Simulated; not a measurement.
# AlGe (quartet): PBE, BLYP, r2SCAN, B97M-V, PBE0, B3LYP over vertical spin and charge gaps, def2-QZVPP

Aim: run AlGe (quartet) with these functionals over vertical spin and charge gaps, and hold them against the top wave-function level at the same points.

The runs use an electronic-structure code, Gaussian basis; def2-QZVPP, all electrons in the functionals.

Plan: PBE, BLYP, r2SCAN, B97M-V, PBE0, B3LYP, at charge 0, quartet; charge 0, doublet; charge 0, sextet; charge 1, triplet; charge 1, quintet.

10 further runs of the same task are left out: 10 set aside as unsound or not needed.

## 1. The geometry

The geometry is a PBE0/def2-TZVP stationary point (not a proven minimum). No spin-orbit coupling is included. The filled d shell of Ge may be among the frozen orbitals whatever the setting's name suggests; the logs give the count.

2 atoms, charge 0, spin multiplicity 4.

Atoms are counted from 1 here; the program's logs count them from 0.

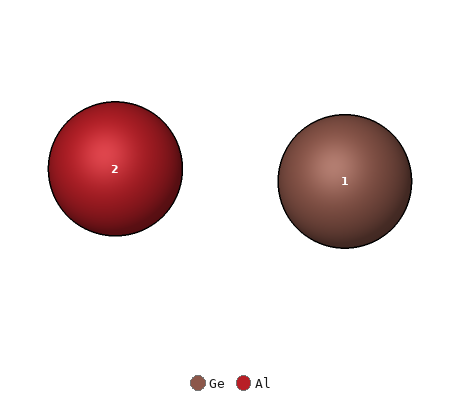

The structure; germanium brown, aluminium red; atoms are numbered from 1 in the order of the file.

No dispersion term is added; B97M-V holds VV10 nonlocal correlation. B3LYP takes the VWN-RPA correlation.

The geometry shown and the zero of energy belong to the point charge 0, quartet. The yardstick, RCCSD(T), and other wave-function levels (R restricted, U unrestricted, valence and pair active spaces) come from earlier runs.

## 2. PBE, charge 0, quartet

Contents of in.yaml:

```yaml
crystal:
  periodic: [false, false, false]
  atoms:
    - {symbol: Ge, position_ang: [0.000000, 0.000000, 0.000000]}
    - {symbol: Al, position_ang: [0.000000, 0.000000, 2.466944]}
basis:
  gaussian: {orbitals: "def2-QZVPP.json"}
magnetization: {spin_polarized: true, initial_magnetization: 3}
hamiltonian: {xc: {name: PBE}}
output: {orbitals: {seedname: orbitals}}
```

Command:

```
dft run in.yaml --threads 1 --pin off --events-out ev --progress --plain --max-ram 2393MiB
```

What it wrote (excerpt; [...] marks lines left out):

```text
Functional definition: PBE
  name "PBE"
  cite "Perdew, Burke & Ernzerhof, Phys. Rev. Lett. 77, 3865 (1996) doi:10.1103/PhysRevLett.77.3865"
  parent pbe
[...]
847 factors; their error is unknown
[...]
mean field -63102.73435905 eV, -2318.9827151254 hartree, gradient 2.3e-5 eV, S^2 3.751861; 0 other end points of the search recorded, 0 dependent functions left out
reference -63102.73439606 eV, -2318.9827164854 hartree; 24, 21 occupied and 135, 138 virtual orbitals, 847 factors
Total energy: -63102.73439606 eV, -2318.9827164854 hartree
```

It took 7 s on 1 thread of Arm Neoverse N1, shared host.

From the report: ⟨S²⟩ of the determinant 3.752 (pure quartet: 3.75).

## 3. PBE, charge 0, doublet

in.yaml, as its differences from that of step 2:

```diff
@@ -7,3 +7,3 @@
   gaussian: {orbitals: "def2-QZVPP.json"}
-magnetization: {spin_polarized: true, initial_magnetization: 3}
+magnetization: {spin_polarized: true, initial_magnetization: 1}
 hamiltonian: {xc: {name: PBE}}
```

The command is unchanged.

What it wrote (excerpt; [...] marks lines left out):

```text
Functional definition: PBE
  name "PBE"
  cite "Perdew, Burke & Ernzerhof, Phys. Rev. Lett. 77, 3865 (1996) doi:10.1103/PhysRevLett.77.3865"
  parent pbe
[...]
847 factors; their error is unknown
[...]
mean field -63102.42139584 eV, -2318.9712139397 hartree, gradient 2.5e-6 eV, S^2 1.766310; 18 other end points of the search recorded, 0 dependent functions left out
reference -63102.42143018 eV, -2318.9712152017 hartree; 23, 22 occupied and 136, 137 virtual orbitals, 847 factors
Total energy: -63102.42143018 eV, -2318.9712152017 hartree
```

It took 85 s on 1 thread of Arm Neoverse N1, shared host; peak memory 0.36 GiB.

From the report: ⟨S²⟩ of the determinant 1.766 (pure doublet: 0.75). The determinant is far from a pure spin state, so its energy mixes those of several spin states (harmless only where they are near-degenerate, as at dissociation).

From charge 0, quartet: +30.2 kJ/mol.

## 4. PBE, charge 0, sextet

in.yaml, as its differences from that of step 3:

```diff
@@ -7,3 +7,3 @@
   gaussian: {orbitals: "def2-QZVPP.json"}
-magnetization: {spin_polarized: true, initial_magnetization: 1}
+magnetization: {spin_polarized: true, initial_magnetization: 5}
 hamiltonian: {xc: {name: PBE}}
```

Same command.

What it wrote (excerpt; [...] marks lines left out):

```text
Functional definition: PBE
  name "PBE"
  cite "Perdew, Burke & Ernzerhof, Phys. Rev. Lett. 77, 3865 (1996) doi:10.1103/PhysRevLett.77.3865"
  parent pbe
[...]
847 factors; their error is unknown
[...]
mean field -63098.69229322 eV, -2318.8341719461 hartree, gradient 4.5e-5 eV, S^2 8.751107; 1 other end points of the search recorded, 0 dependent functions left out
reference -63098.69233121 eV, -2318.8341733420 hartree; 25, 20 occupied and 134, 139 virtual orbitals, 847 factors
Total energy: -63098.69233121 eV, -2318.8341733420 hartree
```

It took 10 s on 1 thread of Arm Neoverse N1, shared host; peak memory 0.27 GiB.

From the report: ⟨S²⟩ of the determinant 8.751 (pure sextet: 8.75).

From charge 0, quartet: +390.0 kJ/mol.

## 5. PBE, charge 1, triplet

in.yaml, as its differences from that of step 4:

```diff
@@ -7,3 +7,4 @@
   gaussian: {orbitals: "def2-QZVPP.json"}
-magnetization: {spin_polarized: true, initial_magnetization: 5}
+total_charge: 1
+magnetization: {spin_polarized: true, initial_magnetization: 2}
 hamiltonian: {xc: {name: PBE}}
```

Launched as before.

What it wrote (excerpt; [...] marks lines left out):

```text
Functional definition: PBE
  name "PBE"
  cite "Perdew, Burke & Ernzerhof, Phys. Rev. Lett. 77, 3865 (1996) doi:10.1103/PhysRevLett.77.3865"
  parent pbe
[...]
847 factors; their error is unknown
[...]
mean field -63095.15541160 eV, -2318.7041939439 hartree, gradient 5.6e-6 eV, S^2 2.013403; 5 other end points of the search recorded, 0 dependent functions left out
reference -63095.15545255 eV, -2318.7041954487 hartree; 23, 21 occupied and 136, 138 virtual orbitals, 847 factors
Total energy: -63095.15545255 eV, -2318.7041954487 hartree
```

Run time: 33 s. Hardware: 1 thread of Arm Neoverse N1, shared host; peak memory 0.32 GiB.

From the report: ⟨S²⟩ of the determinant 2.013 (pure triplet: 2.00).

From charge 0, quartet: +731.3 kJ/mol.

## 6. PBE, charge 1, quintet

in.yaml, as its differences from that of step 5:

```diff
@@ -8,3 +8,3 @@
 total_charge: 1
-magnetization: {spin_polarized: true, initial_magnetization: 2}
+magnetization: {spin_polarized: true, initial_magnetization: 4}
 hamiltonian: {xc: {name: PBE}}
```

Same command.

What it wrote (excerpt; [...] marks lines left out):

```text
Functional definition: PBE
  name "PBE"
  cite "Perdew, Burke & Ernzerhof, Phys. Rev. Lett. 77, 3865 (1996) doi:10.1103/PhysRevLett.77.3865"
  parent pbe
[...]
847 factors; their error is unknown
[...]
mean field -63093.00291112 eV, -2318.6250910104 hartree, gradient 5.1e-5 eV, S^2 6.000969; 0 other end points of the search recorded, 0 dependent functions left out
reference -63093.00295516 eV, -2318.6250926286 hartree; 24, 20 occupied and 135, 139 virtual orbitals, 847 factors
Total energy: -63093.00295516 eV, -2318.6250926286 hartree
```

Wall time 6.5 s (1 thread of Arm Neoverse N1, shared host).

From the report: ⟨S²⟩ of the determinant 6.001 (pure quintet: 6.00).

From charge 0, quartet: +938.9 kJ/mol.

## 7. BLYP, charge 0, quartet

Contents of in.yaml:

```yaml
crystal:
  periodic: [false, false, false]
  atoms:
    - {symbol: Ge, position_ang: [0.000000, 0.000000, 0.000000]}
    - {symbol: Al, position_ang: [0.000000, 0.000000, 2.466944]}
basis:
  gaussian: {orbitals: "def2-QZVPP.json"}
magnetization: {spin_polarized: true, initial_magnetization: 3}
hamiltonian: {xc: {name: BLYP}}
```

Launched as before.

What it wrote (excerpt; [...] marks lines left out):

```text
Functional definition: BLYP
  name "BLYP"
  cite "Becke, Phys. Rev. A 38, 3098 (1988) doi:10.1103/PhysRevA.38.3098"
  cite "Lee, Yang & Parr, Phys. Rev. B 37, 785 (1988) doi:10.1103/PhysRevB.37.785"
[...]
847 factors; their error is unknown
[...]
mean field -63116.81650282 eV, -2319.5002243638 hartree, gradient 9.1e-6 eV, S^2 3.751415; 0 other end points of the search recorded, 0 dependent functions left out
reference -63116.81674307 eV, -2319.5002331928 hartree; 24, 21 occupied and 135, 138 virtual orbitals, 847 factors
Total energy: -63116.81674307 eV, -2319.5002331928 hartree
```

It took 7.5 s on 1 thread of Arm Neoverse N1, shared host.

From the report: ⟨S²⟩ of the determinant 3.751 (pure quartet: 3.75).

## 8. BLYP, charge 0, doublet

in.yaml, as its differences from that of step 7:

```diff
@@ -7,3 +7,3 @@
   gaussian: {orbitals: "def2-QZVPP.json"}
-magnetization: {spin_polarized: true, initial_magnetization: 3}
+magnetization: {spin_polarized: true, initial_magnetization: 1}
 hamiltonian: {xc: {name: BLYP}}
```

Same command.

What it wrote (excerpt; [...] marks lines left out):

```text
Functional definition: BLYP
  name "BLYP"
  cite "Becke, Phys. Rev. A 38, 3098 (1988) doi:10.1103/PhysRevA.38.3098"
  cite "Lee, Yang & Parr, Phys. Rev. B 37, 785 (1988) doi:10.1103/PhysRevB.37.785"
[...]
847 factors; their error is unknown
[...]
mean field -63116.57319799 eV, -2319.4912830763 hartree, gradient 3.9e-6 eV, S^2 1.760498; 15 other end points of the search recorded, 0 dependent functions left out
reference -63116.57343598 eV, -2319.4912918221 hartree; 23, 22 occupied and 136, 137 virtual orbitals, 847 factors
Total energy: -63116.57343598 eV, -2319.4912918221 hartree
```

It took 95 s on 1 thread of Arm Neoverse N1, shared host; peak memory 0.36 GiB.

From the report: ⟨S²⟩ of the determinant 1.760 (pure doublet: 0.75). The determinant is far from a pure spin state, so its energy mixes those of several spin states (harmless only where they are near-degenerate, as at dissociation).

From charge 0, quartet: +23.5 kJ/mol.

## 9. BLYP, charge 0, sextet

in.yaml, as its differences from that of step 8:

```diff
@@ -7,3 +7,3 @@
   gaussian: {orbitals: "def2-QZVPP.json"}
-magnetization: {spin_polarized: true, initial_magnetization: 1}
+magnetization: {spin_polarized: true, initial_magnetization: 5}
 hamiltonian: {xc: {name: BLYP}}
```

Launched as before.

What it wrote (excerpt; [...] marks lines left out):

```text
Functional definition: BLYP
  name "BLYP"
  cite "Becke, Phys. Rev. A 38, 3098 (1988) doi:10.1103/PhysRevA.38.3098"
  cite "Lee, Yang & Parr, Phys. Rev. B 37, 785 (1988) doi:10.1103/PhysRevB.37.785"
[...]
847 factors; their error is unknown
[...]
mean field -63112.41201618 eV, -2319.3383624651 hartree, gradient 2.5e-5 eV, S^2 8.750755; 1 other end points of the search recorded, 0 dependent functions left out
reference -63112.41225673 eV, -2319.3383713054 hartree; 25, 20 occupied and 134, 139 virtual orbitals, 847 factors
Total energy: -63112.41225673 eV, -2319.3383713054 hartree
```

It took 11 s on 1 thread of Arm Neoverse N1, shared host; peak memory 0.27 GiB.

From the report: ⟨S²⟩ of the determinant 8.751 (pure sextet: 8.75).

From charge 0, quartet: +425.0 kJ/mol.

## 10. BLYP, charge 1, triplet

in.yaml, as its differences from that of step 9:

```diff
@@ -7,3 +7,4 @@
   gaussian: {orbitals: "def2-QZVPP.json"}
-magnetization: {spin_polarized: true, initial_magnetization: 5}
+total_charge: 1
+magnetization: {spin_polarized: true, initial_magnetization: 2}
 hamiltonian: {xc: {name: BLYP}}
```

The command is unchanged.

What it wrote (excerpt; [...] marks lines left out):

```text
Functional definition: BLYP
  name "BLYP"
  cite "Becke, Phys. Rev. A 38, 3098 (1988) doi:10.1103/PhysRevA.38.3098"
  cite "Lee, Yang & Parr, Phys. Rev. B 37, 785 (1988) doi:10.1103/PhysRevB.37.785"
[...]
847 factors; their error is unknown
[...]
mean field -63109.49087093 eV, -2319.2310123574 hartree, gradient 1.4e-6 eV, S^2 2.003269; 11 other end points of the search recorded, 0 dependent functions left out
reference -63109.49113087 eV, -2319.2310219100 hartree; 23, 21 occupied and 136, 138 virtual orbitals, 847 factors
Total energy: -63109.49113087 eV, -2319.2310219100 hartree
```

Run time: 58 s. Hardware: 1 thread of Arm Neoverse N1, shared host; peak memory 0.36 GiB.

From the report: ⟨S²⟩ of the determinant 2.003 (pure triplet: 2.00).

From charge 0, quartet: +706.8 kJ/mol.

## 11. BLYP, charge 1, quintet

in.yaml, as its differences from that of step 10:

```diff
@@ -8,3 +8,3 @@
 total_charge: 1
-magnetization: {spin_polarized: true, initial_magnetization: 2}
+magnetization: {spin_polarized: true, initial_magnetization: 4}
 hamiltonian: {xc: {name: BLYP}}
```

The command is unchanged.

What it wrote (excerpt; [...] marks lines left out):

```text
Functional definition: BLYP
  name "BLYP"
  cite "Becke, Phys. Rev. A 38, 3098 (1988) doi:10.1103/PhysRevA.38.3098"
  cite "Lee, Yang & Parr, Phys. Rev. B 37, 785 (1988) doi:10.1103/PhysRevB.37.785"
[...]
847 factors; their error is unknown
[...]
mean field -63107.01724706 eV, -2319.1401083568 hartree, gradient 3.6e-5 eV, S^2 6.000633; 0 other end points of the search recorded, 0 dependent functions left out
reference -63107.01750815 eV, -2319.1401179515 hartree; 24, 20 occupied and 135, 139 virtual orbitals, 847 factors
Total energy: -63107.01750815 eV, -2319.1401179515 hartree
```

Wall time 8 s (1 thread of Arm Neoverse N1, shared host).

From the report: ⟨S²⟩ of the determinant 6.001 (pure quintet: 6.00).

From charge 0, quartet: +945.5 kJ/mol.

## 12. r2SCAN, charge 0, quartet

Contents of in.yaml:

```yaml
crystal:
  periodic: [false, false, false]
  atoms:
    - {symbol: Ge, position_ang: [0.000000, 0.000000, 0.000000]}
    - {symbol: Al, position_ang: [0.000000, 0.000000, 2.466944]}
basis:
  gaussian: {orbitals: "def2-QZVPP.json"}
magnetization: {spin_polarized: true, initial_magnetization: 3}
hamiltonian: {xc: {name: r2SCAN}}
```

Launched as before.

What it wrote (excerpt; [...] marks lines left out):

```text
Functional definition: r2SCAN
  name "r2SCAN"
  cite "Furness, Kaplan, Ning, Perdew & Sun, J. Phys. Chem. Lett. 11, 8208 (2020) doi:10.1021/acs.jpclett.0c02405"
  cite "Furness, Kaplan, Ning, Perdew & Sun, J. Phys. Chem. Lett. 11, 9248 (2020) doi:10.1021/acs.jpclett.0c03077"
  parent r2scan
[...]
847 factors; their error is unknown
[...]
mean field -63113.67787902 eV, -2319.3848820666 hartree, gradient 3.8e-5 eV, S^2 3.755240; 0 other end points of the search recorded, 0 dependent functions left out
reference -63113.67789761 eV, -2319.3848827498 hartree; 24, 21 occupied and 135, 138 virtual orbitals, 847 factors
Total energy: -63113.67789761 eV, -2319.3848827498 hartree
```

Run time: 19 s. Hardware: 1 thread of Arm Neoverse N1, shared host; peak memory 0.31 GiB.

From the report: ⟨S²⟩ of the determinant 3.755 (pure quartet: 3.75).

## 13. r2SCAN, charge 0, doublet

in.yaml, as its differences from that of step 12:

```diff
@@ -7,3 +7,3 @@
   gaussian: {orbitals: "def2-QZVPP.json"}
-magnetization: {spin_polarized: true, initial_magnetization: 3}
+magnetization: {spin_polarized: true, initial_magnetization: 1}
 hamiltonian: {xc: {name: r2SCAN}}
```

Launched as before.

What it wrote (excerpt; [...] marks lines left out):

```text
Functional definition: r2SCAN
  name "r2SCAN"
  cite "Furness, Kaplan, Ning, Perdew & Sun, J. Phys. Chem. Lett. 11, 8208 (2020) doi:10.1021/acs.jpclett.0c02405"
  cite "Furness, Kaplan, Ning, Perdew & Sun, J. Phys. Chem. Lett. 11, 9248 (2020) doi:10.1021/acs.jpclett.0c03077"
  parent r2scan
[...]
847 factors; their error is unknown
[...]
mean field -63113.47132911 eV, -2319.3772914976 hartree, gradient 2.9e-6 eV, S^2 1.790582; 10 other end points of the search recorded, 0 dependent functions left out
reference -63113.47134857 eV, -2319.3772922126 hartree; 23, 22 occupied and 136, 137 virtual orbitals, 847 factors
Total energy: -63113.47134857 eV, -2319.3772922126 hartree
```

Wall time 2.6 min (1 thread of Arm Neoverse N1, shared host); peak memory 0.41 GiB.

From the report: ⟨S²⟩ of the determinant 1.791 (pure doublet: 0.75). The determinant is far from a pure spin state, so its energy mixes those of several spin states (harmless only where they are near-degenerate, as at dissociation).

From charge 0, quartet: +19.9 kJ/mol.

## 14. r2SCAN, charge 0, sextet

in.yaml, as its differences from that of step 13:

```diff
@@ -7,3 +7,3 @@
   gaussian: {orbitals: "def2-QZVPP.json"}
-magnetization: {spin_polarized: true, initial_magnetization: 1}
+magnetization: {spin_polarized: true, initial_magnetization: 5}
 hamiltonian: {xc: {name: r2SCAN}}
```

Launched as before.

What it wrote (excerpt; [...] marks lines left out):

```text
Functional definition: r2SCAN
  name "r2SCAN"
  cite "Furness, Kaplan, Ning, Perdew & Sun, J. Phys. Chem. Lett. 11, 8208 (2020) doi:10.1021/acs.jpclett.0c02405"
  cite "Furness, Kaplan, Ning, Perdew & Sun, J. Phys. Chem. Lett. 11, 9248 (2020) doi:10.1021/acs.jpclett.0c03077"
  parent r2scan
[...]
847 factors; their error is unknown
[...]
mean field -63110.04090511 eV, -2319.2512257406 hartree, gradient 3.9e-5 eV, S^2 8.752627; 1 other end points of the search recorded, 0 dependent functions left out
reference -63110.04092381 eV, -2319.2512264279 hartree; 25, 20 occupied and 134, 139 virtual orbitals, 847 factors
Total energy: -63110.04092381 eV, -2319.2512264279 hartree
```

Run time: 24 s. Hardware: 1 thread of Arm Neoverse N1, shared host; peak memory 0.31 GiB.

From the report: ⟨S²⟩ of the determinant 8.753 (pure sextet: 8.75).

From charge 0, quartet: +350.9 kJ/mol.

## 15. r2SCAN, charge 1, triplet

in.yaml, as its differences from that of step 14:

```diff
@@ -7,3 +7,4 @@
   gaussian: {orbitals: "def2-QZVPP.json"}
-magnetization: {spin_polarized: true, initial_magnetization: 5}
+total_charge: 1
+magnetization: {spin_polarized: true, initial_magnetization: 2}
 hamiltonian: {xc: {name: r2SCAN}}
```

Same command.

What it wrote (excerpt; [...] marks lines left out):

```text
Functional definition: r2SCAN
  name "r2SCAN"
  cite "Furness, Kaplan, Ning, Perdew & Sun, J. Phys. Chem. Lett. 11, 8208 (2020) doi:10.1021/acs.jpclett.0c02405"
  cite "Furness, Kaplan, Ning, Perdew & Sun, J. Phys. Chem. Lett. 11, 9248 (2020) doi:10.1021/acs.jpclett.0c03077"
  parent r2scan
[...]
847 factors; their error is unknown
[...]
mean field -63105.96985158 eV, -2319.1016172828 hartree, gradient 5.7e-6 eV, S^2 2.022082; 6 other end points of the search recorded, 0 dependent functions left out
reference -63105.96986811 eV, -2319.1016178905 hartree; 23, 21 occupied and 136, 138 virtual orbitals, 847 factors
Total energy: -63105.96986811 eV, -2319.1016178905 hartree
```

It took 82 s on 1 thread of Arm Neoverse N1, shared host; peak memory 0.37 GiB.

From the report: ⟨S²⟩ of the determinant 2.022 (pure triplet: 2.00).

From charge 0, quartet: +743.7 kJ/mol.

## 16. r2SCAN, charge 1, quintet

in.yaml, as its differences from that of step 15:

```diff
@@ -8,3 +8,3 @@
 total_charge: 1
-magnetization: {spin_polarized: true, initial_magnetization: 2}
+magnetization: {spin_polarized: true, initial_magnetization: 4}
 hamiltonian: {xc: {name: r2SCAN}}
```

Launched as before.

What it wrote (excerpt; [...] marks lines left out):

```text
Functional definition: r2SCAN
  name "r2SCAN"
  cite "Furness, Kaplan, Ning, Perdew & Sun, J. Phys. Chem. Lett. 11, 8208 (2020) doi:10.1021/acs.jpclett.0c02405"
  cite "Furness, Kaplan, Ning, Perdew & Sun, J. Phys. Chem. Lett. 11, 9248 (2020) doi:10.1021/acs.jpclett.0c03077"
  parent r2scan
[...]
847 factors; their error is unknown
[...]
mean field -63104.24440909 eV, -2319.0382084408 hartree, gradient 4.8e-5 eV, S^2 6.002661; 0 other end points of the search recorded, 0 dependent functions left out
reference -63104.24442600 eV, -2319.0382090625 hartree; 24, 20 occupied and 135, 139 virtual orbitals, 847 factors
Total energy: -63104.24442600 eV, -2319.0382090625 hartree
```

Run time: 16 s. Hardware: 1 thread of Arm Neoverse N1, shared host.

From the report: ⟨S²⟩ of the determinant 6.003 (pure quintet: 6.00).

From charge 0, quartet: +910.2 kJ/mol.

## 17. B97M-V, charge 0, quartet

Contents of in.yaml:

```yaml
crystal:
  periodic: [false, false, false]
  atoms:
    - {symbol: Ge, position_ang: [0.000000, 0.000000, 0.000000]}
    - {symbol: Al, position_ang: [0.000000, 0.000000, 2.466944]}
basis:
  gaussian: {orbitals: "def2-QZVPP.json"}
magnetization: {spin_polarized: true, initial_magnetization: 3}
hamiltonian: {xc: {name: B97M-V}}
```

Same command.

What it wrote (excerpt; [...] marks lines left out):

```text
Functional definition: B97M-V
  name "B97M-V"
  cite "Mardirossian & Head-Gordon, J. Chem. Phys. 142, 074111 (2015) doi:10.1063/1.4907719"
  cite "Becke, J. Chem. Phys. 107, 8554 (1997) doi:10.1063/1.475007"
  cite "Vydrov & Van Voorhis, J. Chem. Phys. 133, 244103 (2010) doi:10.1063/1.3521275"
  # Of w^i u^j: cxij and so on, Table III.
[...]
  gx(w, u) = cx00 + cx01*u + cx02*u^2 + (cx10 + cx11*u)*w
[...]
  gos(w, u) = cos00 + cos01*u + cos03*u^3 + cos10*w + cos32*w^3*u^2
[...]
      + integral(e_c_pw_mod_opposite_spin*gos(b97_w_opposite, b97_u_opposite)) + vv10(b, c)
847 factors; their error is unknown
[...]
mean field -63102.20637908 eV, -2318.9633122194 hartree, gradient 2.4e-5 eV, S^2 3.753163; 0 other end points of the search recorded, 0 dependent functions left out
reference -63102.20643200 eV, -2318.9633141644 hartree; 24, 21 occupied and 135, 138 virtual orbitals, 847 factors
Total energy: -63102.20643200 eV, -2318.9633141644 hartree
```

Wall time 25 s (1 thread of Arm Neoverse N1, shared host); peak memory 0.29 GiB.

From the report: ⟨S²⟩ of the determinant 3.753 (pure quartet: 3.75).

## 18. B97M-V, charge 0, doublet

in.yaml, as its differences from that of step 17:

```diff
@@ -7,3 +7,3 @@
   gaussian: {orbitals: "def2-QZVPP.json"}
-magnetization: {spin_polarized: true, initial_magnetization: 3}
+magnetization: {spin_polarized: true, initial_magnetization: 1}
 hamiltonian: {xc: {name: B97M-V}}
```

The command is unchanged.

What it wrote (excerpt; [...] marks lines left out):

```text
Functional definition: B97M-V
  name "B97M-V"
  cite "Mardirossian & Head-Gordon, J. Chem. Phys. 142, 074111 (2015) doi:10.1063/1.4907719"
  cite "Becke, J. Chem. Phys. 107, 8554 (1997) doi:10.1063/1.475007"
  cite "Vydrov & Van Voorhis, J. Chem. Phys. 133, 244103 (2010) doi:10.1063/1.3521275"
  # Of w^i u^j: cxij and so on, Table III.
[...]
  gx(w, u) = cx00 + cx01*u + cx02*u^2 + (cx10 + cx11*u)*w
[...]
  gos(w, u) = cos00 + cos01*u + cos03*u^3 + cos10*w + cos32*w^3*u^2
[...]
      + integral(e_c_pw_mod_opposite_spin*gos(b97_w_opposite, b97_u_opposite)) + vv10(b, c)
847 factors; their error is unknown
[...]
mean field -63101.89470236 eV, -2318.9518583112 hartree, gradient 5.1e-6 eV, S^2 1.769175; 14 other end points of the search recorded, 0 dependent functions left out
reference -63101.89475207 eV, -2318.9518601380 hartree; 23, 22 occupied and 136, 137 virtual orbitals, 847 factors
Total energy: -63101.89475207 eV, -2318.9518601380 hartree
```

Run time: 5.1 min. Hardware: 1 thread of Arm Neoverse N1, shared host; peak memory 0.48 GiB.

From the report: ⟨S²⟩ of the determinant 1.769 (pure doublet: 0.75). The determinant is far from a pure spin state, so its energy mixes those of several spin states (harmless only where they are near-degenerate, as at dissociation).

From charge 0, quartet: +30.1 kJ/mol.

(Continued in part 2 of 2.)
